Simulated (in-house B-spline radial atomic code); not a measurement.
**I²¹⁺: ionisation energy by several methods**

Wanted: one ionisation energy, I²¹⁺ to configuration [Ar] 3d10 4s2 4p1, up the ladder of functionals.

Method: scalar-relativistic (X2C), several functionals, spin-polarised; spherical all-electron atom at the radial basis limit. Code: in-house B-spline radial atomic code version 1.

## Step 1: What is computed

* element: iodine (Z = 53)
* charge: +21
* electrons: 32
* configuration: [Ar] 3d10 4s2 4p2
* nucleus: Fermi, rms radius 4.750 fm

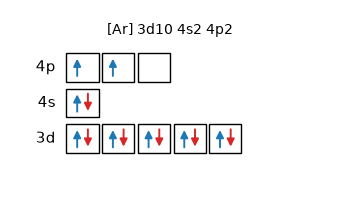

Occupation of the outer shells (arrows by Hund's rule).

Where spins are not typed, each open shell is filled with up spins first.

## Step 2: r2SCAN

The run's settings:

```ini
Z = 53
electrons = 32.0
configuration = [Ar] 3d10 4s2 4p2
hamiltonian = x2c
method = r2scan
spin_polarised = True
nucleus = fermi
rms_radius = 4.75
mass_number = 127
atomic_mass = 126.904472592
speed_of_light = 137.035999084
```

The program writes no log. Results of the run, from its result record (rounded, main fields):

```text
{
  "status": "converged",
  "scf [iteration, energy, orbital gradient]": [
    [1, -6923.56857098, 0.107],
    [2, -6923.57444349, 0.00148],
    [3, -6923.57444508, 0.000724],
    [4, -6923.57444544, 0.000359],
    [5, -6923.57444556, 1.64e-05],
    [6, -6923.57444556, 4.28e-06],
    [7, -6923.57444556, 2.16e-07]
  ],
  "energy [hartree]": {"total": -6923.57444556, "kinetic": 7350.836503, "nuclear": -16090.9328743, "coulomb": 1978.52411367, "xc": -162.002187906},
  "orbitals [hartree, bohr; first row names the columns]": [
    ["name", "occ", "eps", "<r>", "<r^2>", "<1/r>", "r_max"],
    ["1s up", 1.0, -1234.5943, 0.026618, 0.00097061, 59.705, 0.016813],
    ["1s down", 1.0, -1234.5392, 0.026617, 0.00097054, 59.707, 0.016813],
    ["2s up", 1.0, -210.25157, 0.11646, 0.01606, 13.629, 0.098906],
    ["2s down", 1.0, -210.2396, 0.11645, 0.016058, 13.628, 0.098913],
    ["2p up", 3.0, -191.115, 0.10204, 0.012723, 12.538, 0.079103],
    ["2p down", 3.0, -191.07532, 0.10205, 0.012725, 12.537, 0.079121],
    ["3s up", 1.0, -59.437701, 0.30985, 0.10976, 4.8698, 0.28369],
    ["3s down", 1.0, -59.403677, 0.30981, 0.10968, 4.8671, 0.28384],
    ["3p up", 3.0, -53.158963, 0.30709, 0.1093, 4.5334, 0.27701],
    ["3p down", 3.0, -53.112318, 0.307, 0.10917, 4.5324, 0.27719],
    ["3d up", 5.0, -43.82123, 0.28255, 0.094012, 4.2717, 0.22922],
    ["3d down", 5.0, -43.770184, 0.28233, 0.093799, 4.2733, 0.22926],
    ["4s up", 1.0, -25.347897, 0.66189, 0.49104, 2.1813, 0.64025],
    ["4s down", 1.0, -25.002683, 0.66198, 0.49149, 2.1837, 0.63978],
    ["4p up", 2.0, -23.081574, 0.68115, 0.52296, 2.0462, 0.65811]
  ],
  "sum_r [bohr^k]": {"-1": 310.0129, "1": 8.870909, "2": 3.952767},
  "radius_at_0.001 [bohr]": 1.523,
  "radius_enclosing [bohr]": {"0.5": 0.2336, "0.9": 0.5716, "0.99": 0.9728},
  "slater [hartree]": {
    "F0(4s up,4s up)": 1.3535,
    "F0(4s up,4s down)": 1.3534,
    "F0(4s up,4p up)": 1.3338,
    "G1(4s up,4p up)": 0.90974,
    "F0(4s down,4s down)": 1.3534,
    "F0(4s down,4p up)": 1.3337,
    "F0(4p up,4p up)": 1.3155,
    "F2(4p up,4p up)": 0.69368
  },
  "ionisation_energy [hartree]": 23.6543231
}
```

It took 0.38 s on 1 thread, shared host.

The run also solves the next ion with the same method; the record keeps the difference, ionisation_energy. radius_at_0.001 is where the density falls to 0.001 electrons per bohr³. Meta-GGA runs start from a PBE run whose iterations are not counted.

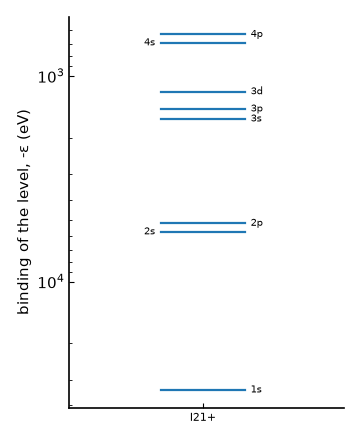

Orbital energies of this run on a logarithmic scale (up spins).

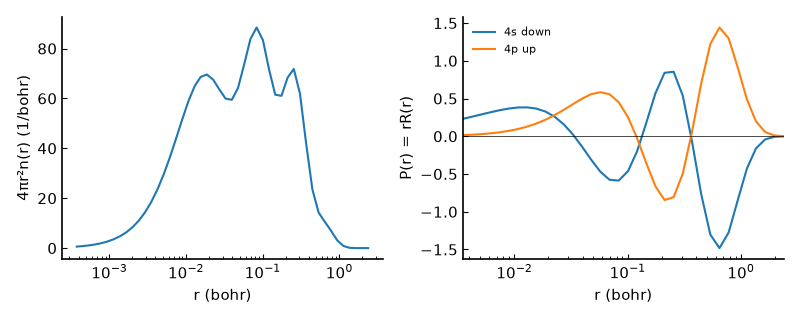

Radial density (left) and the radial functions of 4s down, 4p up (right).

Clear maxima of the radial density (full grid of the record): 0.019, 0.084, 0.26 bohr.

## Step 3: OLYP

Changes to the settings of step 2:

```diff
@@ -4,3 +4,3 @@
 hamiltonian = x2c
-method = r2scan
+method = optx,lyp
 spin_polarised = True
```

From the record:

```text
{
  "status": "converged",
  "scf [iteration, energy, orbital gradient]": [
    [1, -6854.42184356, 4.23],
    [2, -6916.8117121, 1.46],
    [3, -6924.4598751, 0.503],
    [4, -6925.3917033, 0.173],
    [5, -6925.49123781, 0.0571],
    [6, -6925.5061439, 0.000896],
    [7, -6925.50614702, 4.64e-05],
    [8, -6925.50614703, 9.02e-07],
    [9, -6925.50614703, 4.18e-08]
  ],
  "energy [hartree]": {"total": -6925.50614703, "kinetic": 7352.91424513, "nuclear": -16094.4452729, "coulomb": 1980.02156898, "xc": -163.996688265},
  "orbitals [hartree, bohr; first row names the columns]": [
    ["name", "occ", "eps", "<r>"],
    ["1s up", 1.0, -1232.3913, 0.026618],
    ["1s down", 1.0, -1232.3536, 0.026617],
    ["2s up", 1.0, -209.51296, 0.1165],
    ["2s down", 1.0, -209.48992, 0.1165],
    ["2p up", 3.0, -190.59882, 0.10202],
    ["2p down", 3.0, -190.56076, 0.10203],
    ["3s up", 1.0, -59.093775, 0.31025],
    ["3s down", 1.0, -59.065349, 0.31008],
    ["3p up", 3.0, -52.934518, 0.30721],
    ["3p down", 3.0, -52.898909, 0.30698],
    ["3d up", 5.0, -43.776953, 0.2821],
    ["3d down", 5.0, -43.738944, 0.28179],
    ["4s up", 1.0, -25.30442, 0.66014],
    ["4s down", 1.0, -24.969547, 0.66066],
    ["4p up", 2.0, -23.09478, 0.67966]
  ],
  "sum_r [bohr^k]": {"-1": 310.0796, "1": 8.860916, "2": 3.942626},
  "ionisation_energy [hartree]": 23.6763849
}
```

Wall time 0.24 s (1 thread, shared host).

## Step 4: RPBE

Changes to the settings of step 3:

```diff
@@ -4,3 +4,3 @@
 hamiltonian = x2c
-method = optx,lyp
+method = rpbe,pbe
 spin_polarised = True
```

From the record:

```text
{
  "status": "converged",
  "scf [iteration, energy, orbital gradient]": [
    [1, -6853.15608564, 4.23],
    [2, -6914.96817349, 1.45],
    [3, -6922.60294894, 0.494],
    [4, -6923.52902803, 0.166],
    [5, -6923.62694447, 0.0569],
    [6, -6923.64186091, 0.000925],
    [7, -6923.64186435, 2.84e-05],
    [8, -6923.64186435, 5.83e-07],
    [9, -6923.64186435, 1.33e-08]
  ],
  "energy [hartree]": {"total": -6923.64186435, "kinetic": 7351.42116421, "nuclear": -16091.6609459, "coulomb": 1978.65756715, "xc": -162.059649792},
  "orbitals [hartree, bohr; first row names the columns]": [
    ["name", "occ", "eps", "<r>"],
    ["1s up", 1.0, -1232.5533, 0.026611],
    ["1s down", 1.0, -1232.518, 0.02661],
    ["2s up", 1.0, -209.34163, 0.1165],
    ["2s down", 1.0, -209.32245, 0.11649],
    ["2p up", 3.0, -190.38939, 0.10203],
    ["2p down", 3.0, -190.35644, 0.10203],
    ["3s up", 1.0, -59.007765, 0.31038],
    ["3s down", 1.0, -58.972521, 0.31023],
    ["3p up", 3.0, -52.83801, 0.30742],
    ["3p down", 3.0, -52.796931, 0.30723],
    ["3d up", 5.0, -43.659847, 0.28248],
    ["3d down", 5.0, -43.61929, 0.28221],
    ["4s up", 1.0, -25.257411, 0.66069],
    ["4s down", 1.0, -24.991583, 0.66093],
    ["4p up", 2.0, -23.046423, 0.68047]
  ],
  "sum_r [bohr^k]": {"-1": 310.0322, "1": 8.868962, "2": 3.950254},
  "ionisation_energy [hartree]": 23.6316831
}
```

Run time: 0.23 s. Hardware: 1 thread, shared host.

## Step 5: The ladder

| method | rung | total energy (hartree) | ΔSCF (eV) | −ε highest (eV) | ΔSCF less tabulated (eV) |
| --- | --- | --- | --- | --- | --- |
| OLYP | GGA | -6925.5061 | 644.27 | 628.44 (4p up) | -4.73 |
| RPBE | GGA | -6923.6419 | 643.05 | 627.13 (4p up) | -5.95 |
| r2SCAN | meta-GGA | -6923.5744 | 643.67 | 628.08 (4p up) | -5.33 |

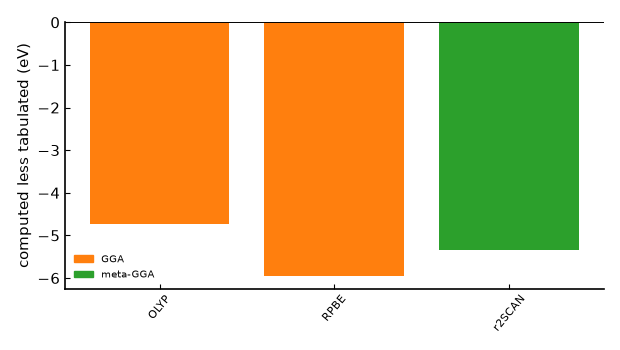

Error of each method against the tabulated value; one colour a rung.

**Reading.** Against the tabulated ionisation energy, 649 ± 4 eV (tabulated theoretical; NIST Atomic Spectra Database), the best here is OLYP (-4.73 eV) and the worst RPBE (-5.95 eV, or 0.92 %). All methods miss on the same side by much the same amount, which points to something that they share. Relativistic terms that these runs lack can be as large as the gaps between close methods, so the nearest may be so by luck. Spin-orbit coupling is left out. Open shells are averaged (over orientations, and over spins where the run is restricted), while tables refer to the lowest levels.

Members of this set that are not shown: 4 used exact exchange with fractional occupations of an open shell, which is unsound here.

What each method cost (CPU seconds, one thread, shared host; runs marked * also made radial tables):

| method | CPU time | miss (eV) |
| --- | --- | --- |
| RPBE | 0.23 s | -5.95 |
| OLYP | 0.24 s | -4.73 |
| r2SCAN* | 0.38 s | -5.33 |
